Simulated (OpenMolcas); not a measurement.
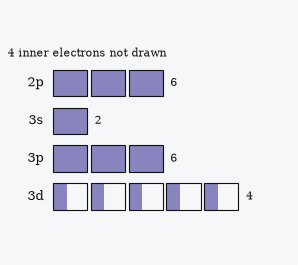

The outer shells of the leading configuration of the lowest level: a box for each of the 2l + 1 orbitals, shaded by the share of the shell that is filled, with the electron count at the right.

Multiconfigurational calculation: Cr²⁺ (part 1 of 2)

System: Cr²⁺, among 6 point charges of −2 e at 1.77 Å, octahedron (Oh), whose field is part of the energies.
Method: state-averaged CASSCF, active space 4 electrons in the shell 3d, basis ANO-RCC-VTZP, DKH2 scalar Hamiltonian, spin-orbit coupling by RASSI with atomic mean-field integrals (OpenMolcas).

## The input
```
&GATEWAY
Coord
1

Cr 0.0 0.0 0.0
Basis=ANO-RCC-VTZP
Group=XYZ
NoMove
AngMom=0.0 0.0 0.0
AMFI
XField
3 Angstrom 0
1.770000 0.000000 0.000000 -2.000000
0.000000 1.770000 0.000000 -2.000000
0.000000 0.000000 1.770000 -2.000000
&SEWARD
&RASSCF
FileOrb=start.orb
Symmetry=1
Spin=5
nActEl=4 0 0
Inactive=3 6
Ras2=5 0
CIRoot=5 5 1
SDav=5
CIMx=300
Iter=120 100
PrWF=0.3
OrbListing=Nothing
MaxOrb=0
SupSym
1
15 4 5 6 7 8 12 13 14 15 16 17 18 19 20 21
0
>>> COPY $Project.JobIph JOB001
&RASSCF
FileOrb=start.orb
Symmetry=1
Spin=3
nActEl=4 0 0
Inactive=3 6
Ras2=5 0
CIRoot=45 45 1
SDav=45
CIMx=300
Iter=120 100
PrWF=0.3
OrbListing=Nothing
MaxOrb=0
SupSym
1
15 4 5 6 7 8 12 13 14 15 16 17 18 19 20 21
0
>>> COPY $Project.JobIph JOB002
&RASSCF
FileOrb=start.orb
Symmetry=1
Spin=1
nActEl=4 0 0
Inactive=3 6
Ras2=5 0
CIRoot=50 50 1
SDav=50
CIMx=300
Iter=120 100
PrWF=0.3
OrbListing=Nothing
MaxOrb=0
SupSym
1
15 4 5 6 7 8 12 13 14 15 16 17 18 19 20 21
0
LevShft=1.5
>>> COPY $Project.JobIph JOB003
&RASSI
NrOfJobIphs=3 5 45 50
1 2 3 4 5
1 2 3 4 5 6 7 8 9 10 11 12 13 14 15 16 17 18 19 20 21 22 23 24 25 26 27
28 29 30 31 32 33 34 35 36 37 38 39 40 41 42 43 44 45
1 2 3 4 5 6 7 8 9 10 11 12 13 14 15 16 17 18 19 20 21 22 23 24 25 26 27
28 29 30 31 32 33 34 35 36 37 38 39 40 41 42 43 44 45 46 47 48 49 50
IphNames
JOB001
JOB002
JOB003
EJob
SpinOrbit
DIPRint=1.0
SOCoupling=1000.0
Subsets=2
Property=9
'ANGMOM' 1 'ANGMOM' 2 'ANGMOM' 3 'MLTPL  1' 1 'MLTPL  1' 2 'MLTPL  1' 3
'AMFI' 1 'AMFI' 2 'AMFI' 3
SOProperty=3
'ANGMOM' 1 'ANGMOM' 2 'ANGMOM' 3
```

The file start.orb holds starting orbitals from an earlier step. A driver script formed the levels outside the program, from RASSI's spin-orbit matrix and the active-space energies, averaged over the components of each term or state.

Hardware: 1 thread of Arm Neoverse V1, 24 GiB of memory available, shared host.

Launched with:
```bash
OMP_NUM_THREADS=1 MOLCAS_MEM=1689 MOLCAS_PROJECT=a pymolcas a.inp > a.log  # once for each step of the input, in one work folder
```

## Output (extracts)
```
--- SEWARD ---
Basis set label: CR.ANO-RCC...6S5P3D2F1G.

      Electronic valence basis set:
      ------------------
      Associated Effective Charge  24.000000 au
      Associated Actual Charge     24.000000 au
      Nuclear Model: Point charge

      Shell  nPrim  nBasis  Cartesian Spherical Contaminant
         s      21       6        X
         p      15       5        X
         d      10       3                 X
         f       6       2                 X
         g       4       1                 X
                  Relativistic Douglas-Kroll-Hess integrals:
                    - DKH order of Hamiltonian: 2
                    - DKH order of Properties : 0
                  Atomic mean-field integrals
--- RASSCF ---
Wave function specifications:
      -----------------------------

      Number of closed shell electrons          18
      Number of electrons in active shells       4
      Max number of holes in RAS1 space          0
      Max nr of electrons in RAS3 space          0
      Number of inactive orbitals                9
      Number of active orbitals                  5
      Number of secondary orbitals              45
      Spin quantum number                      2.0
      State symmetry                             1
Orbital specifications:
      -----------------------

      Symmetry species                           1   2
                                                ag  au
      Frozen orbitals                            0   0
      Inactive orbitals                          3   6
      Active orbitals                            5   0
      RAS1 orbitals                              0   0
      RAS2 orbitals                              5   0
      RAS3 orbitals                              0   0
      Secondary orbitals                        22  23
      Deleted orbitals                           0   0
      Number of basis functions                 30  29
      Number of CSFs                             5
      Number of root(s) required                 5
      Iter CI   SX   CI       RASSCF       Energy    max ROT     max BLB   max BLB  Level Ln srch  Step   QN
          iter iter root      energy       change     param      element    value   shift minimum  type update
 Nr of preliminary CI iterations:   1
      Total energies have been shifted. Add                -1000.00 au
        1   1   13    0   -56.01596739    0.00E+00  -2.10E-01*   4  10 2 -1.70E-01*  0.00   0.00    SX    NO
        2   1   14    0   -56.06678864   -5.08E-02*  2.80E-01*   6  12 2  1.49E-01*  0.00   0.00    SX    NO
        3   1   12    0   -55.99246980    7.43E-02*  2.44E-01*   4  10 2 -2.25E-01*  0.00   0.00    SX    NO
        4   1   14    0   -56.05219004   -5.97E-02*  2.25E-01*   6  12 2  2.25E-01*  0.00   0.00    SX    NO
        5   1   12    0   -56.00739957    4.48E-02* -6.76E-02    4  10 2 -2.22E-01*  0.00   0.41    LS   YES
        6   1   12    0   -56.06885880   -6.15E-02* -1.01E-01*   4  10 2 -8.38E-02*  0.00   1.96    QN   YES
        7   1   13    0   -56.09194460   -2.31E-02* -5.85E-03    3  12 2  7.12E-03*  0.00   0.98    QN   YES
        8   1   12    0   -56.09209513   -1.51E-04* -2.53E-03    6  12 2  2.24E-03*  0.00   1.09    QN   YES
        9   1   10    0   -56.09210756   -1.24E-05* -7.22E-04    4  10 2  6.94E-04*  0.00   0.87    QN   YES
       10   1   10    0   -56.09210832   -7.58E-07* -1.68E-04    6  12 2 -1.51E-04*  0.00   0.81    QN   YES
       11   1    8    0   -56.09210840   -8.07E-08*  3.34E-05    3  12 2  3.73E-05   0.00   0.87    QN   YES
       12   1    7    0   -56.09210840   -3.21E-09   1.78E-06    2  11 2 -4.13E-06   0.00   0.95    QN   YES
      Convergence after 12 iterations
       13   1    7    0   -56.09210840   -2.00E-11   1.78E-06    6  19 1 -1.68E-07   0.00   0.95    QN   YES
      Natural orbitals and occupation numbers for root  1
      sym 1:   1.000000   1.000000   0.000000   1.000000   1.000000
      Natural orbitals and occupation numbers for root  2
      sym 1:   1.000000   1.000000   1.000000   1.000000   0.000000
      Natural orbitals and occupation numbers for root  3
      sym 1:   1.000000   0.000000   1.000000   1.000000   1.000000
::    RASSCF root number  1 Total energy:  -1056.12171621
::    RASSCF root number  2 Total energy:  -1056.12171621
::    RASSCF root number  3 Total energy:  -1056.07236986
::    RASSCF root number  4 Total energy:  -1056.07236986
::    RASSCF root number  5 Total energy:  -1056.07236986
--- RASSCF ---
Wave function specifications:
      -----------------------------

      Number of closed shell electrons          18
      Number of electrons in active shells       4
      Max number of holes in RAS1 space          0
      Max nr of electrons in RAS3 space          0
      Number of inactive orbitals                9
      Number of active orbitals                  5
      Number of secondary orbitals              45
      Spin quantum number                      1.0
      State symmetry                             1
Orbital specifications:
      -----------------------

      Symmetry species                           1   2
                                                ag  au
      Frozen orbitals                            0   0
      Inactive orbitals                          3   6
      Active orbitals                            5   0
      RAS1 orbitals                              0   0
      RAS2 orbitals                              5   0
      RAS3 orbitals                              0   0
      Secondary orbitals                        22  23
      Deleted orbitals                           0   0
      Number of basis functions                 30  29
      Number of CSFs                            45
      Number of root(s) required                45
      Iter CI   SX   CI       RASSCF       Energy    max ROT     max BLB   max BLB  Level Ln srch  Step   QN
          iter iter root      energy       change     param      element    value   shift minimum  type update
 Nr of preliminary CI iterations:   1
      Total energies have been shifted. Add                -1000.00 au
        1   1   14    0   -55.96224110    0.00E+00   6.58E-02    8  16 1 -1.79E-02*  0.00   0.00    SX    NO
        2   1   16    0   -55.96006668    2.17E-03* -8.53E-02    6  12 2 -4.82E-02*  0.00   0.00    SX    NO
        3   1   19    0   -55.95746892    2.60E-03*  1.40E-01*   6  12 2  6.66E-02*  0.00   0.00    SX    NO
        4   1   14    0   -55.93995628    1.75E-02* -1.68E-01*   6  12 2 -1.12E-01*  0.00   0.00    SX    NO
        5   1   20    0   -55.94139377   -1.44E-03*  1.22E-01*   6  12 2  1.41E-01*  0.00   0.50    SX   YES
        6   1   16    0   -55.95976460   -1.84E-02* -2.13E-02    6  12 2 -2.69E-02*  0.00   0.72    QN   YES
        7   1   15    0   -55.96284265   -3.08E-03* -4.49E-02    6  12 2 -1.90E-02*  0.00   2.18    SX   YES
        8   1   18    0   -55.96302607   -1.83E-04*  4.47E-02    6  12 2  2.93E-02*  0.00   0.51    SX   YES
        9   1   16    0   -55.96245609    5.70E-04* -3.55E-02    6  12 2 -3.01E-02*  0.00   0.45    SX   YES
       10   1   16    0   -55.96388796   -1.43E-03* -1.17E-02    6  12 2  1.61E-02*  0.00   0.69    QN   YES
       11   1   13    0   -55.96421885   -3.31E-04* -1.87E-03    4  12 1  1.06E-03*  0.00   0.88    QN   YES
       12   1   10    0   -55.96422629   -7.45E-06*  1.74E-04    4  12 1  1.72E-04*  0.00   1.09    QN   YES
       13   1    8    0   -55.96422639   -9.84E-08*  8.98E-06    6  12 2  4.29E-05   0.00   0.96    QN   YES
       14   1    6    0   -55.96422639   -1.20E-09   1.50E-06    3  10 1  4.36E-06   0.00   1.06    QN   YES
      Convergence after 14 iterations
       15   1    6    0   -55.96422639   -2.11E-11   1.50E-06    3  12 2  1.77E-07   0.00   1.06    QN   YES
      Natural orbitals and occupation numbers for root  1
      sym 1:   1.913994   1.000235   0.999694   0.022051   0.064026
      Natural orbitals and occupation numbers for root  2
      sym 1:   1.000249   1.913974   0.999683   0.064039   0.022055
      Natural orbitals and occupation numbers for root  3
      sym 1:   1.913701   1.000013   0.999957   0.064221   0.022108
::    RASSCF root number  1 Total energy:  -1056.07350553
::    RASSCF root number  2 Total energy:  -1056.07350553
::    RASSCF root number  3 Total energy:  -1056.07350553
::    RASSCF root number  4 Total energy:  -1056.04067813
::    RASSCF root number  5 Total energy:  -1056.04067813
::    RASSCF root number  6 Total energy:  -1056.04067813
::    RASSCF root number  7 Total energy:  -1056.03741811
::    RASSCF root number  8 Total energy:  -1056.03741811
::    RASSCF root number  9 Total energy:  -1056.03708334
::    RASSCF root number 10 Total energy:  -1056.03708334
::    RASSCF root number 11 Total energy:  -1056.03708334
::    RASSCF root number 12 Total energy:  -1056.02646230
::    RASSCF root number 13 Total energy:  -1056.02547363
::    RASSCF root number 14 Total energy:  -1056.00482433
::    RASSCF root number 15 Total energy:  -1056.00482433
::    RASSCF root number 16 Total energy:  -1055.99781806
::    RASSCF root number 17 Total energy:  -1055.99781806
::    RASSCF root number 18 Total energy:  -1055.99781806
::    RASSCF root number 19 Total energy:  -1055.98650902
::    RASSCF root number 20 Total energy:  -1055.98650902
::    RASSCF root number 21 Total energy:  -1055.98650902
::    RASSCF root number 22 Total energy:  -1055.97149313
::    RASSCF root number 23 Total energy:  -1055.97149313
::    RASSCF root number 24 Total energy:  -1055.97149313
::    RASSCF root number 25 Total energy:  -1055.96657974
::    RASSCF root number 26 Total energy:  -1055.96657974
::    RASSCF root number 27 Total energy:  -1055.95963330
::    RASSCF root number 28 Total energy:  -1055.95963330
::    RASSCF root number 29 Total energy:  -1055.95963330
::    RASSCF root number 30 Total energy:  -1055.94506589
--- RASSCF ---
Wave function specifications:
      -----------------------------

      Number of closed shell electrons          18
      Number of electrons in active shells       4
      Max number of holes in RAS1 space          0
      Max nr of electrons in RAS3 space          0
      Number of inactive orbitals                9
      Number of active orbitals                  5
      Number of secondary orbitals              45
      Spin quantum number                      0.0
      State symmetry                             1
Orbital specifications:
      -----------------------

      Symmetry species                           1   2
                                                ag  au
      Frozen orbitals                            0   0
      Inactive orbitals                          3   6
      Active orbitals                            5   0
      RAS1 orbitals                              0   0
      RAS2 orbitals                              5   0
      RAS3 orbitals                              0   0
      Secondary orbitals                        22  23
      Deleted orbitals                           0   0
      Number of basis functions                 30  29
      Number of CSFs                            50
      Number of root(s) required                50
      Iter CI   SX   CI       RASSCF       Energy    max ROT     max BLB   max BLB  Level Ln srch  Step   QN
          iter iter root      energy       change     param      element    value   shift minimum  type update
 Nr of preliminary CI iterations:   1
      Total energies have been shifted. Add                -1000.00 au
        1   1    8    0   -55.90125951    0.00E+00  -7.81E-03    8  16 1 -6.83E-03*  0.55   0.00    SX    NO
        2   1   10    0   -55.90166328   -4.04E-04* -1.22E-03    4  11 2 -7.92E-03*  0.54   0.00    SX    NO
        3   1    9    0   -55.90172172   -5.84E-05*  1.31E-03    4  12 1 -1.10E-03*  0.54   0.00    SX    NO
        4   1    9    0   -55.90173124   -9.53E-06* -1.73E-04    4  11 2 -1.35E-03*  0.54   0.00    SX    NO
        5   1    7    0   -55.90173289   -1.64E-06*  2.73E-04    4  12 1 -2.13E-04*  0.54   1.04    QN   YES
        6   1    7    0   -55.90173324   -3.53E-07* -5.74E-05    4  14 2 -4.01E-05   0.54   1.18    QN   YES
        7   1    6    0   -55.90173325   -1.19E-08* -1.06E-05    8  16 1  1.00E-05   0.54   1.11    QN   YES
        8   1    4    0   -55.90173325   -7.51E-10  -6.59E-06    8  16 1  4.38E-06   0.54   1.49    QN   YES
      Convergence after  8 iterations
        9   1    4    0   -55.90173325   -1.27E-10  -6.59E-06    4  14 2  7.07E-07   0.54   1.49    QN   YES
      Natural orbitals and occupation numbers for root  1
      sym 1:   1.859291   0.108395   0.983444   1.012966   0.035905
      Natural orbitals and occupation numbers for root  2
      sym 1:   1.851071   1.001098   0.994663   0.039832   0.113335
      Natural orbitals and occupation numbers for root  3
      sym 1:   1.057884   0.035860   1.857895   0.941357   0.107004
::    RASSCF root number  1 Total energy:  -1056.03248757
::    RASSCF root number  2 Total energy:  -1056.03248757
::    RASSCF root number  3 Total energy:  -1056.03248757
::    RASSCF root number  4 Total energy:  -1056.02755726
::    RASSCF root number  5 Total energy:  -1056.02755726
::    RASSCF root number  6 Total energy:  -1056.00891450
::    RASSCF root number  7 Total energy:  -1055.99883714
::    RASSCF root number  8 Total energy:  -1055.99883714
::    RASSCF root number  9 Total energy:  -1055.99883714
::    RASSCF root number 10 Total energy:  -1055.99787495
::    RASSCF root number 11 Total energy:  -1055.99147496
::    RASSCF root number 12 Total energy:  -1055.99147496
::    RASSCF root number 13 Total energy:  -1055.99147496
::    RASSCF root number 14 Total energy:  -1055.97311894
::    RASSCF root number 15 Total energy:  -1055.97311894
::    RASSCF root number 16 Total energy:  -1055.94681720
::    RASSCF root number 17 Total energy:  -1055.94681720
::    RASSCF root number 18 Total energy:  -1055.94681720
::    RASSCF root number 19 Total energy:  -1055.93555977
::    RASSCF root number 20 Total energy:  -1055.93555977
::    RASSCF root number 21 Total energy:  -1055.93547722
::    RASSCF root number 22 Total energy:  -1055.92202854
::    RASSCF root number 23 Total energy:  -1055.92202854
::    RASSCF root number 24 Total energy:  -1055.92202854
::    RASSCF root number 25 Total energy:  -1055.92076520
::    RASSCF root number 26 Total energy:  -1055.92076520
::    RASSCF root number 27 Total energy:  -1055.92076520
::    RASSCF root number 28 Total energy:  -1055.90723401
::    RASSCF root number 29 Total energy:  -1055.89041897
::    RASSCF root number 30 Total energy:  -1055.89041897
```

(Continued in part 2.) Outcome of the run: converged.

Time and hardware: the OpenMolcas run behind this took 64 s of wall time on one thread of Arm Neoverse V1. The machine was shared, so the time is rough.
